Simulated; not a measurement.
# P_N (+1) in a 72-atom cell of GaN (P6_3mc)

Aim: the structure, spin and electronic states of P_N in GaN (P6_3mc) with charge +1. The model is a cell of 72 host atoms with 1 N taken out and 1 P put in.

Calculated with an electronic-structure code; plane-wave PAW DFT, r2SCAN; relaxation and single points of a defect supercell at fixed charge in a uniform background.

## Step 1: Starting point

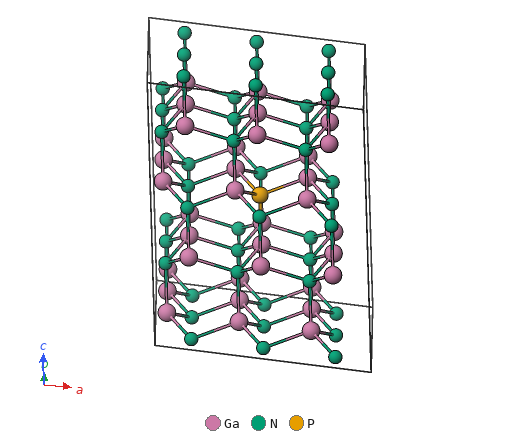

The starting structure, seen slightly off an axis (gallium pink, nitrogen teal, phosphorus orange). Some periodic images of atoms are drawn too.

The cell holds 72 atoms: 36 Ga, 35 N and 1 P. Cell: a = 9.550 Å, b = 9.550 Å, c = 10.368 Å, α = 90.0°, β = 90.0°, γ = 120.0°. It derives from GaN (space group P6_3mc). Nearest the centre at fractional (0.556, 0.444, 0.438): P35 at 0.00 Å, Ga26 at 1.95 Å, Ga58 at 1.95 Å, Ga34 at 1.95 Å, Ga33 at 1.95 Å, N28 at 3.18 Å, N32 at 3.18 Å, N60 at 3.18 Å. The cell carries charge +1.

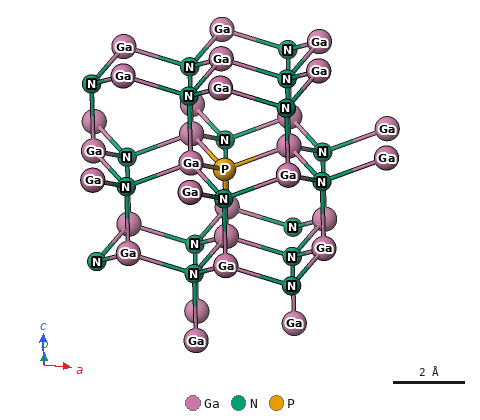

The atoms within 5 Å of the centre.

As a file:

```xyz
72
Lattice="9.5498 0.0000 0.0000 -4.7749 8.2704 0.0000 0.0000 0.0000 10.3677" Properties=species:S:1:pos:R:3 pbc="T T T"
Ga    1.5916    0.9189    2.5873
Ga    0.0000    1.8379    5.1792
N     1.5916    0.9189    4.5405
N     0.0000    1.8379    1.9486
Ga    1.5916    0.9189    7.7711
Ga    0.0000    1.8379   10.3630
N     1.5916    0.9189    9.7243
N     0.0000    1.8379    7.1324
Ga    0.0000    3.6757    2.5873
Ga   -1.5916    4.5947    5.1792
N     0.0000    3.6757    4.5405
N    -1.5916    4.5947    1.9486
Ga    0.0000    3.6757    7.7711
Ga   -1.5916    4.5947   10.3630
N     0.0000    3.6757    9.7243
N    -1.5916    4.5947    7.1324
Ga   -1.5916    6.4325    2.5873
Ga   -3.1833    7.3515    5.1792
N    -1.5916    6.4325    4.5405
N    -3.1833    7.3515    1.9486
Ga   -1.5916    6.4325    7.7711
Ga   -3.1833    7.3515   10.3630
N    -1.5916    6.4325    9.7243
N    -3.1833    7.3515    7.1324
Ga    4.7749    0.9189    2.5873
Ga    3.1833    1.8379    5.1792
N     4.7749    0.9189    4.5405
N     3.1833    1.8379    1.9486
Ga    4.7749    0.9189    7.7711
Ga    3.1833    1.8379   10.3630
N     4.7749    0.9189    9.7243
N     3.1833    1.8379    7.1324
Ga    3.1833    3.6757    2.5873
Ga    1.5916    4.5947    5.1792
P     3.1833    3.6757    4.5405
N     1.5916    4.5947    1.9486
Ga    3.1833    3.6757    7.7711
Ga    1.5916    4.5947   10.3630
N     3.1833    3.6757    9.7243
N     1.5916    4.5947    7.1324
Ga    1.5916    6.4325    2.5873
Ga    0.0000    7.3515    5.1792
N     1.5916    6.4325    4.5405
N     0.0000    7.3515    1.9486
Ga    1.5916    6.4325    7.7711
Ga    0.0000    7.3515   10.3630
N     1.5916    6.4325    9.7243
N     0.0000    7.3515    7.1324
Ga    7.9582    0.9189    2.5873
Ga    6.3665    1.8379    5.1792
N     7.9582    0.9189    4.5405
N     6.3665    1.8379    1.9486
Ga    7.9582    0.9189    7.7711
Ga    6.3665    1.8379   10.3630
N     7.9582    0.9189    9.7243
N     6.3665    1.8379    7.1324
Ga    6.3665    3.6757    2.5873
Ga    4.7749    4.5947    5.1792
N     6.3665    3.6757    4.5405
N     4.7749    4.5947    1.9486
Ga    6.3665    3.6757    7.7711
Ga    4.7749    4.5947   10.3630
N     6.3665    3.6757    9.7243
N     4.7749    4.5947    7.1324
Ga    4.7749    6.4325    2.5873
Ga    3.1833    7.3515    5.1792
N     4.7749    6.4325    4.5405
N     3.1833    7.3515    1.9486
Ga    4.7749    6.4325    7.7711
Ga    3.1833    7.3515   10.3630
N     4.7749    6.4325    9.7243
N     3.1833    7.3515    7.1324
```

The host's dielectric constants go in as inputs: (5.83, 5.83, 6.02) for the electrons alone, (10.10, 10.10, 11.19) with the ions, computed on the host (DFPT, PBEsol, on the r2SCAN cell), and a cell off the functional's own equilibrium shifts the ionic part.

The cell's shortest repeat is 9.5 Å.

The total moment is held at 1 μB.

## Step 2: Geometry, r2SCAN

Each atom starts 0.05 Å or so off its site in a random direction: a symmetric start keeps its symmetry, and would miss off-centre moves and Jahn–Teller distortions. Forces are taken at one point at (¼, ¼, ¼). The cell holds 1 electron fewer than the neutral one, with a uniform background that keeps it neutral on the whole. The electron count is odd, so at least one spin is unpaired; this run locks the moment at 1 μB.

The input, qp1_M1.relax/input.yaml:

```yaml
crystal:
  lattice:
    - [3.18327254, 0.0, 0.0]
    - [-1.59163627, 2.75679489, 0.0]
    - [0.0, 0.0, 5.18383161]
  atoms:
    - { symbol: Ga, position: [0.66666667, 0.33333333, 0.49910624] }
    - { symbol: Ga, position: [0.33333333, 0.66666667, 0.99910624] }
    - { symbol: "N", position: [0.66666667, 0.33333333, 0.87589376] }
    - { symbol: "N", position: [0.33333333, 0.66666667, 0.37589376] }
  supercell: [3, 3, 2]
  defects: [{ substitution: { at: 34, symbol: P } }]
total_charge: 1
basis:
  ecutwfc: 500
  xc_grid: 2
hamiltonian:
  xc: r2scan
  pseudopotentials: { kind: paw, paw: { folder: soft_1 } }
kpoints:
  mp_grid: { grid: [1, 1, 1], shift: [0.25, 0.25, 0.25] }
magnetization:
  spin_polarized: true
  initial_magnetization: 1
  spin_locking: { lock_magnetization: hard }
scf:
  occupations: { method: fixed }
  max_iter: 60
output:
  forces: true
  charged_corrections: { epsilon: [5.83, 5.83, 6.02], static_epsilon: [10.1, 10.1, 11.19] }
relax:
  f_tol: 0.02
  max_steps: 80
  random_displacement: { amplitude: 0.05, seed: 5605 }
checkpoint:
  write: "../qp1_M1.relax.run"
  compress: false
  write_wavefunctions: true
  write_every: 100000
```

Started as:

```console
> dft run input.yaml --threads 8 --pin off --max-ram 15073MiB --backend cpu --events-out ev --progress --plain --runs-dir out
```

Numbers of over 12 decimals in the logs are rounded to 6 here.

Output:

```text
[... repeated set-up lines and file paths are left out, and long positions are rounded to six places ...]
Warning: This run holds its total moment fixed (magnetization.spin_locking.lock_magnetization: hard) and mixes its density by anderson or broyden (scf.mixing.algorithm, typed or taken by auto). [...]
Engine: dft, aarch64-unknown-linux-gnu
Pseudopotentials: kind: paw
Pseudopotential: Ga, paw, valence charge 13, recommended cutoff 500 eV (meta_gga), soft_1/Ga.paw
Pseudopotential: N, paw, valence charge 5, recommended cutoff 500 eV (meta_gga), soft_1/N.paw
Pseudopotential: P, paw, valence charge 5, recommended cutoff 500 eV (meta_gga), soft_1/P.paw
Functional definition: r2SCAN
  parameter k0 = 0.174
  parameter k1 = 0.065
  parameter a1 = 4.9479
  exchange = r2scan_x(k0 = k0, k1 = k1, a1 = a1)
  correlation = r2scan_c
Crystal: 72 atoms, lattice volume = 818.845 Å³
Basis set: ecut = 500 eV, 20899 PW (Γ), exchange–correlation on 144×144×160 points (8 copies of the dense FFT grid, shifted against one another)
Bands: 396, of which v1, the nominal top of the filled ones, is band 324 counted from 1 (323 counted from 0)
Symmetry: 1 space group operations
k-points: 1
Non-local potential: Ga, projectors of the file, l = 0: 2, l = 1: 2, l = 2: 3, l = 3: 1
Non-local potential: N, projectors of the file, l = 0: 2, l = 1: 2, l = 2: 1
Non-local potential: P, projectors of the file, l = 0: 2, l = 1: 2, l = 2: 1
PAW form: soft (Blöchl's): semilocal exchange-correlation on the pseudo side does not see the compensation charge
PAW frozen core: Ga, regenerated for the run's functional (the file was generated under x = pbe(κ = 0.804, μ = 0.219515), c = pbe(β = 0.066725))
PAW frozen core: N, regenerated for the run's functional (the file was generated under x = pbe(κ = 0.804, μ = 0.219515), c = pbe(β = 0.066725))
PAW frozen core: P, regenerated for the run's functional (the file was generated under x = pbe(κ = 0.804, μ = 0.219515), c = pbe(β = 0.066725))
PAW one-centre angular grid: Ga, 590 points (default); XC on 160 Gauss nodes
PAW one-centre angular grid: N, 302 points (default); XC on 160 Gauss nodes
PAW one-centre angular grid: P, 302 points (default); XC on 160 Gauss nodes
Initial density: superposition of atomic densities (chi_scale 0.1, normalization cell, long waves kept (reshape's long-wave potential 0.23 eV rms))
Starting moments: Σ|m| = 1 μB on 72 of 72 sites
Initial wavefunctions: pseudopotential atomic-orbital guess
Functional: x = r2scan, c = r2scan; τ floored in thin density (d = 2e-4 eV/Å³)
SCF iter   1: F=—  HF=-150746.209598 eV  |F-HF|=—  |Δ(HF+E_count)|=         —  Δρ=5.91e-2 (↑5.86e-2 ↓5.91e-2)  dr2=8.83e1  dr2_τ=2.40e0  dr2_m=3.47e-2  M=1.000 μB ∫|m|=1.036 μB  β_m=1.20  ethr=3.10e-3  ⟨swp⟩=5.0  Hψ=2324  notcnv=0  defer=126
preconditioner: auto → Resta (q_TF=auto, 2.623 Å⁻¹)  ε∞=4.4  [insulator: Δε(μ)=0.081 eV  Ē_g=17.907 eV  n_scr=236 (ndim 8)  ℏωp=33.0 eV  f_vac=0.000  ε∞_Penn≈4.4]
spin=Collinear: Resta preconditioning applied to the charge; magnetization (m = ρ↑ − ρ↓) channel mixes plain (no charge-response kernel on spin).
SCF iter   2: F=—  HF=-150731.292127 eV  |F-HF|=—  |Δ(HF+E_count)|=    1.49e1  Δρ=3.78e-2 (↑3.78e-2 ↓3.74e-2)  dr2=3.28e1  dr2_τ=1.23e-1  dr2_m=1.25e-3  M=1.000 μB ∫|m|=1.218 μB  β_m=1.20  ethr=3.10e-3  ⟨swp⟩=2.0  Hψ=1502  notcnv=0  defer=132  κ⁻¹=1.0e0(r=1)
SCF iter   3: F=—  HF=-150728.242484 eV  |F-HF|=—  |Δ(HF+E_count)|=    3.05e0  Δρ=1.69e-2 (↑1.65e-2 ↓1.69e-2)  dr2=5.41e0  dr2_τ=2.93e-2  dr2_m=2.25e-3  M=1.000 μB ∫|m|=1.336 μB  β_m=1.20  ethr=3.10e-3  ⟨swp⟩=2.5  Hψ=1317  notcnv=0  defer=139  κ⁻¹=7.9e-2(r=2)
SCF iter   4: F=—  HF=-150727.975300 eV  |F-HF|=—  |Δ(HF+E_count)|=   2.67e-1  Δρ=8.85e-3 (↑8.85e-3 ↓8.66e-3)  dr2=1.52e0  dr2_τ=1.40e-2  dr2_m=5.93e-4  M=1.000 μB ∫|m|=1.281 μB  β_m=1.20  ethr=8.36e-4  ⟨swp⟩=2.0  Hψ=869  notcnv=0  defer=140  κ⁻¹=1.2e-2(r=3)
SCF iter   5: F=—  HF=-150727.884799 eV  |F-HF|=—  |Δ(HF+E_count)|=   9.05e-2  Δρ=2.38e-3 (↑2.38e-3 ↓2.27e-3)  dr2=1.32e-1  dr2_τ=7.09e-4  dr2_m=4.98e-4  M=1.000 μB ∫|m|=1.217 μB  β_m=1.20  ethr=2.34e-4  ⟨swp⟩=2.0  Hψ=1250  notcnv=0  defer=141  κ⁻¹=3.1e-4(r=4)
SCF iter   6: F=—  HF=-150727.932415 eV  |F-HF|=—  |Δ(HF+E_count)|=   4.76e-2  Δρ=1.66e-3 (↑1.37e-3 ↓1.66e-3)  dr2=3.52e-2  dr2_τ=2.32e-4  dr2_m=4.94e-4  M=1.000 μB ∫|m|=1.262 μB  β_m=1.20  ethr=2.04e-5  ⟨swp⟩=2.0  Hψ=1253  notcnv=0  defer=141  κ⁻¹=1.8e-4(r=5)
SCF iter   7: F=—  HF=-150727.950261 eV  |F-HF|=—  |Δ(HF+E_count)|=   1.78e-2  Δρ=7.54e-4 (↑7.54e-4 ↓7.00e-4)  dr2=9.35e-3  dr2_τ=4.76e-5  dr2_m=9.27e-5  M=1.000 μB ∫|m|=1.257 μB  β_m=1.20  ethr=5.44e-6  ⟨swp⟩=2.0  Hψ=1253  notcnv=0  defer=141  κ⁻¹=8.4e-5(r=6)
SCF iter   8: F=—  HF=-150727.952313 eV  |F-HF|=—  |Δ(HF+E_count)|=   2.05e-3  Δρ=2.87e-4 (↑2.62e-4 ↓2.87e-4)  dr2=1.47e-3  dr2_τ=1.43e-5  dr2_m=4.30e-5  M=1.000 μB ∫|m|=1.238 μB  β_m=1.20  ethr=1.45e-6  ⟨swp⟩=2.0  Hψ=1396  notcnv=0  defer=141  κ⁻¹=2.3e-5(r=7)
SCF iter   9: F=—  HF=-150727.952422 eV  |F-HF|=—  |Δ(HF+E_count)|=   1.09e-4  Δρ=1.30e-4 (↑1.30e-4 ↓1.14e-4)  dr2=2.90e-4  dr2_τ=3.38e-6  dr2_m=9.85e-6  M=1.000 μB ∫|m|=1.244 μB  β_m=1.20  ethr=2.27e-7  ⟨swp⟩=2.0  Hψ=1259  notcnv=0  defer=141  κ⁻¹=7.5e-6(r=8)
SCF iter  10: F=—  HF=-150727.952587 eV  |F-HF|=—  |Δ(HF+E_count)|=   1.65e-4  Δρ=5.88e-5 (↑5.88e-5 ↓5.16e-5)  dr2=4.12e-5  dr2_τ=5.45e-7  dr2_m=1.63e-6  M=1.000 μB ∫|m|=1.246 μB  β_m=1.20  ethr=4.49e-8  ⟨swp⟩=2.0  Hψ=1307  notcnv=0  defer=141  κ⁻¹=1.9e-6(r=8)
SCF iter  11: F=—  HF=-150727.952664 eV  |F-HF|=—  |Δ(HF+E_count)|=   7.76e-5  Δρ=3.74e-5 (↑3.54e-5 ↓3.74e-5)  dr2=1.77e-5  dr2_τ=1.61e-7  dr2_m=9.87e-8  M=1.000 μB ∫|m|=1.246 μB  β_m=1.20  ethr=1.55e-9  ⟨swp⟩=4.0  Hψ=2470  notcnv=0  κ⁻¹=2.0e-6(r=8)
SCF iter  12: F=—  HF=-150727.952705 eV  |F-HF|=—  |Δ(HF+E_count)|=   4.09e-5  Δρ=1.97e-5 (↑1.97e-5 ↓1.87e-5)  dr2=5.68e-6  dr2_τ=4.92e-8  dr2_m=8.50e-8  M=1.000 μB ∫|m|=1.246 μB  β_m=1.20  ethr=1.55e-9  ⟨swp⟩=3.0  Hψ=2094  notcnv=0  κ⁻¹=1.5e-6(r=8)
SCF iter  13: F=-150727.952712 eV  HF=-150727.952712 eV  |F-HF|=7.18e-8  |Δ(HF+E_count)|=   6.89e-6  Δρ=8.68e-6 (↑8.68e-6 ↓8.67e-6)  dr2=1.50e-6  dr2_τ=1.15e-8  dr2_m=2.19e-8  M=1.000 μB ∫|m|=1.246 μB  ethr=8.78e-10  ⟨swp⟩=3.0  Hψ=1981  notcnv=0
SCF 1 converged in 13 iterations: F = -150727.952712 eV  dr2 = 1.50e-6
  greatest PAW one-centre occupation: 0.994 electrons in one spin orbital (limit 2), on the Ga atom at site 33 (counted from 0), in its partial waves of l = 2
[...]
SCF iter   4: F=—  HF=-150733.188356 eV  |F-HF|=—  |Δ(HF+E_count)|=   5.06e-4  Δρ=1.79e-5 (↑1.79e-5 ↓1.47e-5)  dr2=7.09e-6  dr2_τ=3.90e-8  dr2_m=1.44e-7  M=1.000 μB ∫|m|=1.183 μB  β_m=1.20  ethr=6.86e-9  ⟨swp⟩=2.0  Hψ=1237  notcnv=0  defer=132  κ⁻¹=1.4e-2(r=3)
SCF iter   5: F=—  HF=-150733.188358 eV  |F-HF|=—  |Δ(HF+E_count)|=   2.30e-6  Δρ=6.87e-6 (↑6.59e-6 ↓6.87e-6)  dr2=1.50e-6  dr2_τ=7.16e-9  dr2_m=2.18e-8  M=1.000 μB ∫|m|=1.183 μB  β_m=1.20  ethr=1.10e-9  ⟨swp⟩=2.5  Hψ=1273  notcnv=0  defer=132  κ⁻¹=2.0e-3(r=4)
SCF iter   6: F=—  HF=-150733.188359 eV  |F-HF|=—  |Δ(HF+E_count)|=   3.96e-7  Δρ=4.32e-6 (↑4.17e-6 ↓4.32e-6)  dr2=6.21e-7  dr2_τ=2.29e-9  dr2_m=2.27e-9  M=1.000 μB ∫|m|=1.183 μB  β_m=1.20  ethr=2.32e-10  ⟨swp⟩=2.5  Hψ=1266  notcnv=0  defer=132  κ⁻¹=7.5e-4(r=5)
SCF iter   7: F=—  HF=-150733.188359 eV  |F-HF|=—  |Δ(HF+E_count)|=   1.14e-7  Δρ=2.15e-6 (↑2.15e-6 ↓1.98e-6)  dr2=1.40e-7  dr2_τ=8.02e-10  dr2_m=2.94e-9  M=1.000 μB ∫|m|=1.183 μB  β_m=1.20  ethr=9.60e-11  ⟨swp⟩=2.0  Hψ=1271  notcnv=0  defer=132  κ⁻¹=2.1e-4(r=6)
SCF iter   8: F=—  HF=-150733.188359 eV  |F-HF|=—  |Δ(HF+E_count)|=   1.71e-8  Δρ=9.25e-7 (↑6.87e-7 ↓9.25e-7)  dr2=1.65e-8  dr2_τ=1.18e-10  dr2_m=1.22e-9  M=1.000 μB ∫|m|=1.183 μB  β_m=1.20  ethr=1.55e-11  ⟨swp⟩=4.0  Hψ=2203  notcnv=0  κ⁻¹=7.4e-5(r=7)
SCF iter   9: F=-150733.188359 eV  HF=-150733.188359 eV  |F-HF|=5.21e-9  |Δ(HF+E_count)|=   6.20e-9  Δρ=5.47e-7 (↑4.65e-7 ↓5.47e-7)  dr2=6.40e-9  dr2_τ=3.32e-11  dr2_m=1.39e-10  M=1.000 μB ∫|m|=1.183 μB  ethr=2.55e-12  ⟨swp⟩=3.0  Hψ=2024  notcnv=0
SCF 7 converged in 9 iterations: F = -150733.188359 eV  dr2 = 6.40e-9
relax step   7: F+E_penalty+E_count = -150733.18835900 eV  Δ(F+E_penalty+E_count) = -2.923e-4 eV  max|allowed force component| = 1.479e-2 eV/Å  Δτ_max = 0.0022 Å  (9 SCF iters, accepted)
NSCF: frozen V_eff on 1 k-points
the band table was solved once a step of the walk had ended and its energy, with any forces and stress, was formed, with the checks that follow a solve (3019 applications of the Hamiltonian). They found nothing against the state; [...]
iter 1 solved again at ethr=1.00e-12 eV; its pass at ethr=3.10e-3 eV (dr2=6.40e-9 eV) is discarded
SCF iter   1: F=—  HF=-150733.188359 eV  |F-HF|=—  |Δ(HF+E_count)|=         —  Δρ=5.48e-7 (↑4.66e-7 ↓5.48e-7)  dr2=6.41e-9  dr2_τ=3.31e-11  dr2_m=1.40e-10  M=1.000 μB ∫|m|=1.183 μB  β_m=1.20  ethr=1.00e-12  ⟨swp⟩=2.0  Hψ=2849  notcnv=0
SCF iter   2: F=-150733.188359 eV  HF=-150733.188359 eV  |F-HF|=3.06e-9  |Δ(HF+E_count)|=   3.58e-9  Δρ=4.00e-7 (↑3.36e-7 ↓4.00e-7)  dr2=3.83e-9  dr2_τ=1.59e-11  dr2_m=3.00e-11  M=1.000 μB ∫|m|=1.183 μB  ethr=1.00e-12  ⟨swp⟩=3.0  Hψ=1449  notcnv=0
SCF 8 converged in 2 iterations: F = -150733.188359 eV  dr2 = 3.83e-9
NSCF: frozen V_eff on 1 k-points
the band table was solved once a step of the walk had ended and its energy, with any forces and stress, was formed, with the checks that follow a solve (2225 applications of the Hamiltonian). They found nothing against the state; [...]
SCF converged after 2 iterations
Stability not checked: this state was not tested for a lower state beside it, because the mixer in use, unlike msr1, does not test its closes by its own steps (another_mixer; see scf.mixing.algorithm and scf.lower_state_search)
Magnetization: 1.0000 μB (324.0000 up, 323.0000 down)
Absolute magnetization: 1.1856 μB (∫|ρ↑−ρ↓|, with the PAW one-centre terms)
Spin contamination: 0.0035 ħ² per cell (⟨S²⟩ above its minimum at these occupations)
Per-site moments (μB) at R_I (Å): [(5.271004794650356e-5, 0.800649), (3.0461752259819295e-5, 0.800305), (0.0099202, 0.787561), [... 69 left out ...]
Free energy (F): -150733.188359 eV
Harris-Foulkes:  -150733.188359 eV  (|F-HF|=3.06e-9)
Internal energy: -150733.188359 eV  (E = F + TS)
E sigma→0 (E₀):  -150733.188359 eV
Fermi energy:    9.434238 (↑ 9.381698, ↓ 9.434238) eV
--- Per-component energies (eV) ---
  E_band       = -466.695976
  E_kinetic    = 8601.013200
  E_local      = -51141.675840  (includes V_loc(G=0)·N_el)
  E_nonlocal   = -1913.643243
  E_hartree    = 32494.504041
  E_xc         = -4179.265759
  E_vxc        = -5021.420148  (∫ρ·V_xc dr)
  E_paw        = -77521.565137  (= ΣΔE_a)
  E_vpaw       = -16252.535524  (= ΣTr[D̂ρ^β])
  E_aug_tail   = 0.000930  (compensation charges beyond the density's cutoff)
  E_vtau       = 272.556485  (kinetic-family band-sum trace: ∫τ·v_τ [+ j·A + Jᵃ·Aᵃ] dr)
  E_ewald      = -57047.920589
  E_core_change = -24.635962  (= ΣΔE_core)
  E_smearing   = -0.000000  (= −TS)
  E_closure    = 0.000000  (closes the sum)
  E_deformation_potential = 18.256668  (in the stress; not in F)
  Σ components = -150733.188359   (vs F -150733.188359, Δ=0.00e0)
--- Forces (eV/Å), atoms counted from 1 ---
  atom   1  Ga    -0.00193832     0.00055605    -0.00050354
  atom   2  Ga    -0.00056989     0.00170364     0.00255957
  [... 23 atoms left out ...]
  atom  26  Ga    -0.00174233    -0.01454619     0.00166786
  [... 1 atom left out ...]
  atom  28  N     -0.00273465     0.00297619    -0.00063029
  [... 3 atoms left out ...]
  atom  32  N      0.00194734     0.00229950    -0.00067786
  atom  33  Ga     0.01259622    -0.00572976    -0.00464250
  atom  34  Ga     0.01389021    -0.01188305     0.00130050
  atom  35  P     -0.01482448     0.01341738     0.01122889
  atom  36  N     -0.00356835     0.00222141     0.00359339
  [... 21 atoms left out ...]
  atom  58  Ga     0.00789933     0.00054791    -0.00272912
  [... 1 atom left out ...]
  atom  60  N     -0.00483041    -0.00014778    -0.00297835
  [... 3 atoms left out ...]
  atom  64  N     -0.00084427    -0.00068410     0.00069492
  [... 8 atoms left out ...]
  max |Σ_I F_I| component: 7.17e-3 eV/Å
--- Charged-cell corrections in eV (Makov–Payne, q = +1.000 e, ε = [10.100, 10.100, 11.190]) ---
  F (periodic)     = -150733.188359  (uncorrected; the corrections below are reported, never added to it)
  E_corr1          = +0.209877  (monopole, q²α_M/2ε̄L, of the cell on which ε is isotropic)
  F Makov-Payne    = -150732.978482  (F + E_corr1; no measured alignment; for a localised charge, not one spread in a band: unchecked)
  no potential alignment in this run, which stands beside a crystal: run the host's input off dft write-host-input, and read the two finished runs by dft place-levels (neither reads a slab, a wire or a sheet, whose cell leaves a vacuum)
--- Band table (eV) ---
  k-point 0 ↑: bands = ["-7.0843", "-6.8990", "-6.8547", "-6.7818", [... 388 left out ...] "18.7590", "18.8025", "18.9478", "18.9592"]
  k-point 0 ↓: bands = ["-7.0508", "-6.8499", "-6.8327", "-6.7488", [... 388 left out ...] "18.7836", "18.8420", "18.9678", "18.9737"]
--- Relaxed structure (7 steps of the walk, 6 accepted, 0 SCFs on fresh bases) ---
  F+E_penalty+E_count = -150733.18835900 eV   max|allowed force component| = 1.479e-2 eV/Å
  atoms:
    - { symbol: Ga, position: [0.222239, 0.110272, 0.248391] }
    - { symbol: Ga, position: [0.108927, 0.220731, 0.500082] }
    [... 23 atoms left out ...]
    - { symbol: Ga, position: [0.426629, 0.194696, 0.510093] }
    [... 1 atom left out ...]
    - { symbol: N, position: [0.440946, 0.215821, 0.179806] }
    [... 3 atoms left out ...]
    - { symbol: N, position: [0.440905, 0.216286, 0.694470] }
    - { symbol: Ga, position: [0.555661, 0.443208, 0.219521] }
    - { symbol: Ga, position: [0.428167, 0.570995, 0.511751] }
    - { symbol: P, position: [0.554964, 0.443912, 0.433416] }
    - { symbol: N, position: [0.441674, 0.557389, 0.180460] }
    [... 21 atoms left out ...]
    - { symbol: Ga, position: [0.804353, 0.572593, 0.510049] }
    [... 1 atom left out ...]
    - { symbol: N, position: [0.783087, 0.557978, 0.179761] }
    [... 3 atoms left out ...]
    - { symbol: N, position: [0.782690, 0.558142, 0.694383] }
    [... 8 atoms left out ...]
```

Elapsed: 5.6 min, on 8 threads of Arm Neoverse V1, shared host; peak memory 5 GiB; 44 min of CPU time.

(Part 1 of 2 ends here.)

[Logs are printed without paths, hosts, clocks, repeated set-up lines and the standing remarks that a program may print on its own settings, such as how far it seeks lower states.]

[Hosts, paths, dates, database ids (printed as entryN), source tags and the programs' standing remarks are cut or masked in the printed files.]

[A defect's name tells the site on which it was built; relaxed atoms can leave that site.]

[For some hosts the program warned that the k-mesh of the response run may be too coarse for force constants and the static dielectric constant; such warnings are not shown here.]
